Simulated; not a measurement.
Elastic-constant calculation of GaIr

System: GaIr (2 atoms in the cell).
Method: DFT, PBEsol, PAW with the program's default frozen-core files, scalar-relativistic; elastic constants from stresses of strained cells, no spin polarisation.

The structure derives from an entry of the Crystallography Open Database. It belongs to a series of runs on one base structure; here: at 10 GPa, PAW files. Figures and captions count atoms from 1; the log counts them from 0 in places.

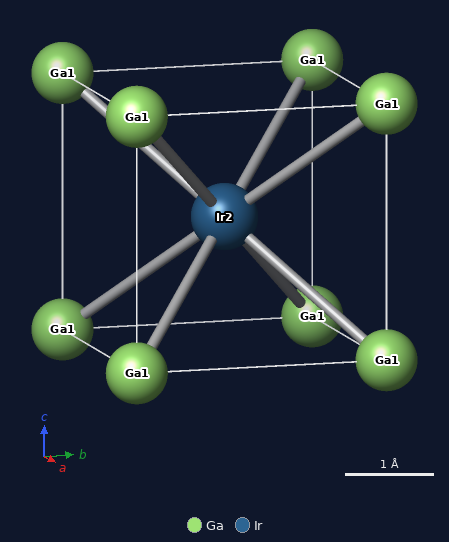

The structure (ball-and-stick view of the cell of the calculation, seen slightly off an axis; atoms are numbered from 1 in the order of the input). Near neighbours in the crystal (not all of them lie inside the picture): Ga has 8 Ir at 2.58 Å; Ir has 8 Ga at 2.58 Å.

Input file:
```yaml
crystal:
  lattice:
    - [2.98232199098, 0.0, 0.0]
    - [0.0, 2.98232199098, 0.0]
    - [0.0, 0.0, 2.98232199098]
  atoms:
    - { symbol: Ga, position: [0.0, 0.0, 0.0] }
    - { symbol: Ir, position: [0.5, 0.5, 0.5] }
kpoints:
  mp_grid: { grid: [14, 14, 14] }
scf:
  occupations: { method: fermi_dirac, width: 0.08 }
hamiltonian:
  xc: pbesol
  pseudopotentials: { kind: paw }
elastic:
  mode: relaxed_ion
  stencil: two_point
  amplitude: 0.003
```

Machine: 1 thread of Intel Xeon (Granite Rapids), 16 GiB of memory available, shared host.

Command:
```bash
dft run input.yaml --threads 1 --pin off --max-ram 2560MiB --backend cpu --events-out ev --progress --plain --runs-dir out
```

The program's output:
```
Engine: dft, x86_64-unknown-linux-gnu
Pseudopotentials: kind: paw
Pseudopotential: Ga, paw, valence charge 13, recommended cutoff 420 eV (normal), Ga.paw
Pseudopotential: Ir, paw, valence charge 17, recommended cutoff 420 eV (normal), Ir.paw
Functional definition: PBEsol
  exchange = pbesol_x
  correlation = pbesol_c
Crystal: 2 atoms, lattice volume = 26.526 Å³
Basis set: ecut = 420 eV, 485 PW (Γ), exchange–correlation on 40×40×40 points (8 copies of the dense FFT grid, shifted against one another)
Bands: 19, of which v1, the nominal top of the filled ones, is band 15 counted from 1 (14 counted from 0)
Symmetry: 48 space group operations
Space group: Pm-3m (ITA 221), of the structure as read, at distance tolerance 3.0e-5 Å
k-points: 120 of 2744
Non-local potential: Ga, projectors of the file, l = 0: 2, l = 1: 2, l = 2: 3, l = 3: 1
Non-local potential: Ir, projectors of the file, l = 0: 3, l = 1: 2, l = 2: 2, l = 3: 1
PAW form: soft (Blöchl's): semilocal exchange-correlation on the pseudo side does not see the compensation charge
PAW frozen core: Ga, regenerated for the run's functional, and the local potential with it (the file was generated under x = pbe(κ = 0.804, μ = 0.2195149727645171), c = pbe(β = 0.06672455060314922))
PAW frozen core: Ir, regenerated for the run's functional, and the local potential with it (the file was generated under x = pbe(κ = 0.804, μ = 0.2195149727645171), c = pbe(β = 0.06672455060314922))
PAW one-centre angular grid: Ga, 590 points (default); XC on 64 Gauss nodes
PAW one-centre angular grid: Ir, 590 points (default); XC on 64 Gauss nodes
Initial density: superposition of atomic densities (neutral atoms: chi_scale 0, normalization atom), corrected by the library's trained network
Initial wavefunctions: pseudopotential atomic-orbital guess
Functional: x = pbesol(κ = 0.804, μ = 0.12345679012345678), c = pbesol(β = 0.046)
SCF iter   1: F=—  HF=-15543.016026 eV  |F-HF|=—  |Δ(HF+E_count)|=         —  Δρ=8.76e-3  dr2=1.62e-2  ethr=1.77e-3  ⟨swp⟩=4.7  Hψ=9367  notcnv=0
preconditioner: auto → none  [metal: Δε(μ)=0.056 eV  Ē_g=14.736 eV  σ=0.080 eV  W_gap=0.17  n_scr=6 (ndim 8)  ℏωp=33.8 eV  f_vac=0.000  D(μ)=0.54/eV (n_scr^D=0)  sad-step TF]
SCF iter   2: F=—  HF=-15543.013789 eV  |F-HF|=—  |Δ(HF+E_count)|=   2.24e-3  Δρ=5.01e-3  dr2=7.45e-3  ethr=5.40e-5  ⟨swp⟩=1.4  Hψ=3481  notcnv=0
SCF iter   3: F=—  HF=-15543.012376 eV  |F-HF|=—  |Δ(HF+E_count)|=   1.41e-3  Δρ=1.73e-3  dr2=4.24e-4  ethr=2.48e-5  ⟨swp⟩=2.2  Hψ=3498  notcnv=0
SCF iter   4: F=—  HF=-15543.011914 eV  |F-HF|=—  |Δ(HF+E_count)|=   4.62e-4  Δρ=4.05e-4  dr2=2.34e-5  ethr=1.41e-6  ⟨swp⟩=2.0  Hψ=3407  notcnv=0
SCF iter   5: F=—  HF=-15543.011879 eV  |F-HF|=—  |Δ(HF+E_count)|=   3.46e-5  Δρ=6.85e-5  dr2=4.20e-7  ethr=7.79e-8  ⟨swp⟩=2.2  Hψ=3394  notcnv=0
SCF iter   6: F=—  HF=-15543.011879 eV  |F-HF|=—  |Δ(HF+E_count)|=   5.86e-7  Δρ=7.01e-6  dr2=2.89e-9  ethr=1.40e-9  ⟨swp⟩=2.4  Hψ=4057  notcnv=0
SCF iter   7: F=—  HF=-15543.011879 eV  |F-HF|=—  |Δ(HF+E_count)|=   1.40e-9  Δρ=4.99e-7  dr2=1.49e-11  ethr=9.64e-12  ⟨swp⟩=2.1  Hψ=3474  notcnv=0
SCF iter   8: F=—  HF=-15543.011879 eV  |F-HF|=—  |Δ(HF+E_count)|=  7.28e-12  Δρ=7.18e-8  dr2=7.07e-13  ethr=4.98e-14 (applied; sched 1.00e-12)  ⟨swp⟩=2.0  Hψ=3821  notcnv=0
SCF iter   9: F=-15543.011879 eV  HF=-15543.011879 eV  |F-HF|=3.64e-12  |Δ(HF+E_count)|=  3.64e-12  Δρ=2.73e-9  dr2=6.24e-16  ethr=1.00e-12  ⟨swp⟩=4.2  Hψ=8277  notcnv=0
SCF 1 converged in 9 iterations: F = -15543.011879 eV  dr2 = 6.24e-16
  greatest PAW one-centre occupation: 1.000 electrons in one spin orbital (limit 2), on the Ir atom at site 1 (counted from 0), in its partial waves of l = 0
Crystal: 2 atoms, lattice volume = 26.446 Å³
Symmetry: 16 space group operations
k-points: 288 of 2744
Initial density: handed on by an earlier stage of this run
Initial wavefunctions: those handed on with the density
iter 1 solved again at ethr=5.50e-8 eV; its pass at ethr=3.10e-3 eV (dr2=1.65e-5 eV) is discarded
SCF iter   1: F=—  HF=-15543.006675 eV  |F-HF|=—  |Δ(HF+E_count)|=         —  Δρ=3.67e-4  dr2=1.08e-5  ethr=5.50e-8  ⟨swp⟩=2.9  Hψ=29621  notcnv=0
preconditioner: auto → none  [metal: Δε(μ)=0.002 eV  Ē_g=14.783 eV  σ=0.080 eV  W_gap=0.01  n_scr=6 (ndim 8)  ℏωp=33.9 eV  f_vac=0.000  D(μ)=0.56/eV (n_scr^D=0)]
SCF iter   2: F=—  HF=-15543.006638 eV  |F-HF|=—  |Δ(HF+E_count)|=   3.70e-5  Δρ=1.74e-4  dr2=1.86e-6  ethr=3.60e-8  ⟨swp⟩=1.7  Hψ=6666  notcnv=0
SCF iter   3: F=—  HF=-15543.006639 eV  |F-HF|=—  |Δ(HF+E_count)|=   5.79e-7  Δρ=2.51e-5  dr2=7.27e-8  ethr=6.20e-9  ⟨swp⟩=2.4  Hψ=7955  notcnv=0
SCF iter   4: F=—  HF=-15543.006639 eV  |F-HF|=—  |Δ(HF+E_count)|=   2.73e-8  Δρ=5.81e-6  dr2=3.44e-9  ethr=2.42e-10  ⟨swp⟩=2.0  Hψ=8462  notcnv=0
SCF iter   5: F=—  HF=-15543.006639 eV  |F-HF|=—  |Δ(HF+E_count)|=   3.31e-9  Δρ=1.16e-6  dr2=1.10e-10  ethr=1.15e-11  ⟨swp⟩=2.0  Hψ=8189  notcnv=0
SCF iter   6: F=—  HF=-15543.006639 eV  |F-HF|=—  |Δ(HF+E_count)|=  2.73e-11  Δρ=1.56e-7  dr2=1.68e-12  ethr=3.68e-13 (applied; sched 1.00e-12)  ⟨swp⟩=2.0  Hψ=7230  notcnv=0
SCF iter   7: F=-15543.006639 eV  HF=-15543.006639 eV  |F-HF|=1.09e-11  |Δ(HF+E_count)|=  1.27e-11  Δρ=1.81e-8  dr2=1.90e-14  ethr=1.00e-12  ⟨swp⟩=4.2  Hψ=19965  notcnv=0
SCF 2 converged in 7 iterations: F = -15543.006639 eV  dr2 = 1.90e-14
Crystal: 2 atoms, lattice volume = 26.605 Å³
iter 1 solved again at ethr=1.02e-9 eV; its pass at ethr=3.10e-3 eV (dr2=3.06e-7 eV) is discarded
SCF iter   1: F=—  HF=-15543.016626 eV  |F-HF|=—  |Δ(HF+E_count)|=         —  Δρ=9.66e-5  dr2=3.01e-7  ethr=1.02e-9  ⟨swp⟩=1.9  Hψ=26784  notcnv=0
preconditioner: auto → none  [metal: Δε(μ)=0.042 eV  Ē_g=14.731 eV  σ=0.080 eV  W_gap=0.13  n_scr=6 (ndim 8)  ℏωp=33.8 eV  f_vac=0.000  D(μ)=0.57/eV (n_scr^D=0)]
SCF iter   2: F=—  HF=-15543.016592 eV  |F-HF|=—  |Δ(HF+E_count)|=   3.46e-5  Δρ=4.51e-5  dr2=2.12e-8  ethr=1.00e-9  ⟨swp⟩=2.7  Hψ=9030  notcnv=0
SCF iter   3: F=—  HF=-15543.016592 eV  |F-HF|=—  |Δ(HF+E_count)|=   1.03e-7  Δρ=1.35e-5  dr2=1.34e-9  ethr=7.06e-11  ⟨swp⟩=1.1  Hψ=5746  notcnv=0
SCF iter   4: F=—  HF=-15543.016592 eV  |F-HF|=—  |Δ(HF+E_count)|=   1.07e-8  Δρ=1.76e-6  dr2=1.54e-10  ethr=4.46e-12  ⟨swp⟩=2.1  Hψ=7464  notcnv=0
SCF iter   5: F=—  HF=-15543.016592 eV  |F-HF|=—  |Δ(HF+E_count)|=  7.28e-12  Δρ=3.40e-7  dr2=2.26e-12  ethr=5.15e-13 (applied; sched 1.00e-12)  ⟨swp⟩=2.0  Hψ=8061  notcnv=0
SCF iter   6: F=-15543.016592 eV  HF=-15543.016592 eV  |F-HF|=1.82e-12  |Δ(HF+E_count)|=  5.46e-12  Δρ=1.93e-8  dr2=3.66e-14  ethr=1.00e-12  ⟨swp⟩=2.9  Hψ=23275  notcnv=0
SCF 3 converged in 6 iterations: F = -15543.016592 eV  dr2 = 3.66e-14
Crystal: 2 atoms, lattice volume = 26.525 Å³
Symmetry: 8 space group operations
k-points: 456 of 2744
iter 1 solved again at ethr=2.72e-8 eV; its pass at ethr=3.10e-3 eV (dr2=8.16e-6 eV) is discarded
SCF iter   1: F=—  HF=-15543.011849 eV  |F-HF|=—  |Δ(HF+E_count)|=         —  Δρ=3.12e-4  dr2=1.14e-5  ethr=2.72e-8  ⟨swp⟩=3.1  Hψ=46647  notcnv=0
preconditioner: auto → none  [metal: Δε(μ)=0.016 eV  Ē_g=14.757 eV  σ=0.080 eV  W_gap=0.05  n_scr=6 (ndim 8)  ℏωp=33.8 eV  f_vac=0.000  D(μ)=0.56/eV (n_scr^D=0)]
SCF iter   2: F=—  HF=-15543.011810 eV  |F-HF|=—  |Δ(HF+E_count)|=   3.84e-5  Δρ=1.39e-4  dr2=1.82e-6  ethr=2.72e-8  ⟨swp⟩=1.1  Hψ=8689  notcnv=0
SCF iter   3: F=—  HF=-15543.011810 eV  |F-HF|=—  |Δ(HF+E_count)|=   6.17e-7  Δρ=1.13e-5  dr2=6.98e-9  ethr=6.07e-9  ⟨swp⟩=1.1  Hψ=8952  notcnv=0
SCF iter   4: F=—  HF=-15543.011810 eV  |F-HF|=—  |Δ(HF+E_count)|=  7.55e-10  Δρ=1.33e-6  dr2=1.17e-10  ethr=2.33e-11  ⟨swp⟩=2.1  Hψ=12916  notcnv=0
SCF iter   5: F=—  HF=-15543.011810 eV  |F-HF|=—  |Δ(HF+E_count)|=  4.00e-11  Δρ=4.97e-7  dr2=3.61e-11  ethr=3.90e-13 (applied; sched 1.00e-12)  ⟨swp⟩=2.0  Hψ=14131  notcnv=0
SCF iter   6: F=—  HF=-15543.011810 eV  |F-HF|=—  |Δ(HF+E_count)|=  3.27e-11  Δρ=1.10e-7  dr2=5.60e-13  ethr=1.20e-13 (applied; sched 1.00e-12)  ⟨swp⟩=2.0  Hψ=12642  notcnv=0
SCF iter   7: F=-15543.011810 eV  HF=-15543.011810 eV  |F-HF|=3.64e-12  |Δ(HF+E_count)|=  3.64e-12  Δρ=1.77e-8  dr2=3.43e-14  ethr=1.00e-12  ⟨swp⟩=4.0  Hψ=31010  notcnv=0
SCF 4 converged in 7 iterations: F = -15543.011810 eV  dr2 = 3.43e-14
iter 1 solved again at ethr=2.72e-12 eV; its pass at ethr=3.10e-3 eV (dr2=8.15e-10 eV) is discarded
SCF iter   1: F=—  HF=-15543.011846 eV  |F-HF|=—  |Δ(HF+E_count)|=         —  Δρ=3.82e-6  dr2=7.38e-10  ethr=2.72e-12  ⟨swp⟩=2.8  Hψ=48817  notcnv=0
SCF iter   2: F=—  HF=-15543.011810 eV  |F-HF|=—  |Δ(HF+E_count)|=   3.58e-5  Δρ=1.73e-6  dr2=1.68e-10  ethr=2.46e-12  ⟨swp⟩=2.0  Hψ=15730  notcnv=0
SCF iter   3: F=—  HF=-15543.011810 eV  |F-HF|=—  |Δ(HF+E_count)|=  3.64e-11  Δρ=3.26e-7  dr2=1.69e-11  ethr=5.59e-13 (applied; sched 1.00e-12)  ⟨swp⟩=2.1  Hψ=11413  notcnv=0
SCF iter   4: F=—  HF=-15543.011810 eV  |F-HF|=—  |Δ(HF+E_count)|=    0.00e0  Δρ=8.89e-8  dr2=1.06e-12  ethr=5.63e-14 (applied; sched 1.00e-12)  ⟨swp⟩=2.2  Hψ=11666  notcnv=0
SCF iter   5: F=—  HF=-15543.011810 eV  |F-HF|=—  |Δ(HF+E_count)|=  7.28e-12  Δρ=2.60e-8  dr2=8.84e-14  ethr=1.00e-12  ⟨swp⟩=3.0  Hψ=34076  notcnv=0
SCF iter   6: F=-15543.011810 eV  HF=-15543.011810 eV  |F-HF|=1.82e-12  |Δ(HF+E_count)|=  5.46e-12  Δρ=1.55e-8  dr2=2.32e-14  ethr=1.00e-12  ⟨swp⟩=4.0  Hψ=27198  notcnv=0
SCF 5 converged in 6 iterations: F = -15543.011810 eV  dr2 = 2.32e-14
SCF converged after 9 iterations
Free energy (F): -15543.011879 eV
Harris-Foulkes:  -15543.011879 eV  (|F-HF|=3.64e-12)
Internal energy: -15542.998936 eV  (E = F + TS)
E sigma→0 (E₀):  -15543.005407 eV
Entropy (-TS):   -0.012943 eV (-6.471 meV/atom)
Fermi energy:    21.552833 eV
--- Per-component energies (eV) ---
  E_band       = -48.873028
  E_kinetic    = 746.382224
  E_local      = -2558.502494  (includes V_loc(G=0)·N_el)
  E_nonlocal   = 504.107956
  E_hartree    = 1135.002588
  E_xc         = -337.505496
  E_vxc        = -361.174410  (∫ρ·V_xc dr)
  E_paw        = -11040.729847  (= ΣΔE_a)
  E_vpaw       = -649.691427  (= ΣTr[D̂ρ^β])
  E_aug_tail   = -0.000053  (compensation charges beyond the density's cutoff)
  E_ewald      = -3992.882075
  E_core_change = 1.128263  (= ΣΔE_core)
  E_smearing   = -0.012943  (= −TS)
  E_closure    = -0.000000  (closes the sum)
  Σ components = -15543.011879   (vs F -15543.011879, Δ=0.00e0)
--- Forces (eV/Å), atoms counted from 1 ---
  atom   1  Ga    -0.00000000     0.00000000     0.00000000
  atom   2  Ir     0.00000000     0.00000000     0.00000000
  max |Σ_I F_I| component: 1.27e-29 eV/Å
--- Stress (GPa, compression-positive) ---
       10.012524       0.000000       0.000000
        0.000000      10.012524       0.000000
        0.000000       0.000000      10.012524
  P = ⅓ Tr σ = 10.0125 GPa (100.125 kbar)
--- Band table (eV; the first three rows and the last of 120) ---
  k-point 0: bands = ["-71.0883", "-27.9395", "-27.9395", "-27.9395", "5.8461", "5.8461", "6.1347", "6.1347", "6.1347", "8.2371", "16.0966", "16.0966", "20.0285", "20.0285", "20.0285", "25.3404", "25.3404", "25.3404", "31.3064"]
  k-point 1: bands = ["-71.0880", "-27.9479", "-27.9388", "-27.9388", "5.8500", "5.8597", "6.1321", "6.1321", "6.1365", "8.3431", "16.1116", "16.1267", "19.8478", "19.8478", "20.0306", "24.7741", "25.6238", "25.6238", "31.7359"]
  k-point 2: bands = ["-71.0872", "-27.9714", "-27.9369", "-27.9369", "5.8610", "5.8975", "6.1248", "6.1248", "6.1414", "8.6578", "16.1543", "16.1772", "19.4095", "19.4095", "20.0365", "23.6007", "26.3713", "26.3713", "32.3273"]
  k-point 119: bands = ["-71.0706", "-28.0714", "-28.0714", "-28.0714", "5.9714", "5.9714", "5.9714", "6.3109", "6.3109", "14.5156", "14.5156", "14.5156", "19.8712", "21.4798", "21.4798", "25.0292", "25.0292", "25.0292", "28.1391"]
--- Elastic constants: 2 strain directions × 2 members + reference (group order 48) ---
  dense FFT box of the reference and of every strained cell: 20×20×20
  strains applied: 11, 23; error gains: componentwise 1.00 (the most a stress slope's error grows in a printed constant), spectral 1.73 (1 for all six strains in a standard setting)
  C = ∂σ_k/∂η_j (tension-positive GPa; Voigt order 11 22 33 23 13 12):
       359.920    257.878    257.878     -0.000     -0.000     -0.000
       257.878    359.920    257.878     -0.000     -0.000     -0.000
       257.878    257.878    359.920     -0.000     -0.000     -0.000
        -0.000     -0.000      0.000     93.866      0.000      0.000
         0.000      0.000     -0.000     -0.000     93.866     -0.000
         0.000     -0.000      0.000      0.000      0.000     93.866
  reference stress σ⁰ (GPa):    -10.013    -10.013    -10.013     -0.000     -0.000     -0.000
  C* (energy form; C + prestress term) asymmetry max|C*_kj − C*_jk| = 8.527e-14 GPa — a small one proves nothing (zero by symmetry where the batch's group is 432, −43m or m−3m); a large one is finite-difference/SCF noise where every solve meets its electron count
  moduli (Voigt/Reuss/Hill, GPa): K = 291.89/291.89/291.89   G = 76.73/70.26/73.50   E = 203.42   ν = 0.384
  mechanically stable: yes (min eigenvalue of sym C = 93.87 GPa)
  strain η (Voigt 11):  stress-route row diagonal C_11 = 359.92 GPa, energy-path curvature d²(F+E_count+ΔE)/dδ²/Ω₀ = 360.07 GPa
         δ    σ_11 (GPa)             F (eV)   n_scf  n_hpsi   n_pw
    -3.000e-3     -11.1260      -15543.0066388       7   92738    544   relax 0 steps, max|allowed force component| 2.96e-30 eV/Å
     3.000e-3      -8.9664      -15543.0165918       6   84992    552   relax 0 steps, max|allowed force component| 2.58e-28 eV/Å
  strain η (Voigt 23):  stress-route row diagonal C_44 = 93.87 GPa, energy-path curvature d²(F+E_count+ΔE)/dδ²/Ω₀ = 99.02 GPa
         δ    σ_23 (GPa)             F (eV)   n_scf  n_hpsi   n_pw
    -3.000e-3      -0.2816      -15543.0118098       7  142339    552   relax 0 steps, max|allowed force component| 2.52e-29 eV/Å
     3.000e-3       0.2816      -15543.0118098       6  156260    552   relax 0 steps, max|allowed force component| 2.52e-29 eV/Å
```

File elastic.tsv:
```
# convention: tension-positive GPa; Voigt order 11 22 33 23 13 12; engineering shear strains; stresses and constants hold the Pulay correction, whose part of sigma0, of c and of each member's stress the lines and columns named pulay_correction_..._gpa give (of
# sigma0_gpa = -1.0012524270e1 -1.0012524270e1 -1.0012524270e1 -0.0000000000e0 -0.0000000000e0 -1.4823111572e-15
# pulay_correction_sigma0_gpa = -9.0410319069e-2 -9.0410319069e-2 -9.0410319069e-2 -0.0000000000e0 1.1309136636e-20 1.1309136636e-20
# c_energy_asymmetry_gpa = 8.5265128291e-14
# group_order = 48
# error_gain_componentwise = 1.0000000000e0	error_gain_spectral = 1.7320508076e0
# k_voigt_gpa = 2.9189202810e2	k_reuss_gpa = 2.9189202810e2	k_hill_gpa = 2.9189202810e2
# g_voigt_gpa = 7.6728209279e1	g_reuss_gpa = 7.0264259379e1	g_hill_gpa = 7.3496234329e1
# youngs_gpa = 2.0341583954e2	poisson = 3.8385212113e-1
# min_eigenvalue_gpa = 9.3866413281e1	stable = true
# k	c_k1_gpa	c_k2_gpa	c_k3_gpa	c_k4_gpa	c_k5_gpa	c_k6_gpa	c_energy_k1_gpa	c_energy_k2_gpa	c_energy_k3_gpa	c_energy_k4_gpa	c_energy_k5_gpa	c_energy_k6_gpa	pulay_correction_c_k1_gpa	pulay_correction_c_k2_gpa	pulay_correction_c_k3_gpa	pulay_correction_c_k4_gpa	pu
```

Summary:

```tsv
quantity	value
outcome	converged
space group (tolerance 0.01 Å)	Pm-3m (221)
electrons treated	30
free energy	−15543.0119 eV
Fermi energy	21.553 eV
pressure	10.01 GPa
largest force (length of the vector)	under 0.001 eV/Å
wall time	25 s
peak memory	0.55 GiB
```

Notes:

Spin–orbit coupling is left out, which matters for Ir. The cell is under a pressure of 10.0 GPa at this level, so it is not at its equilibrium volume.
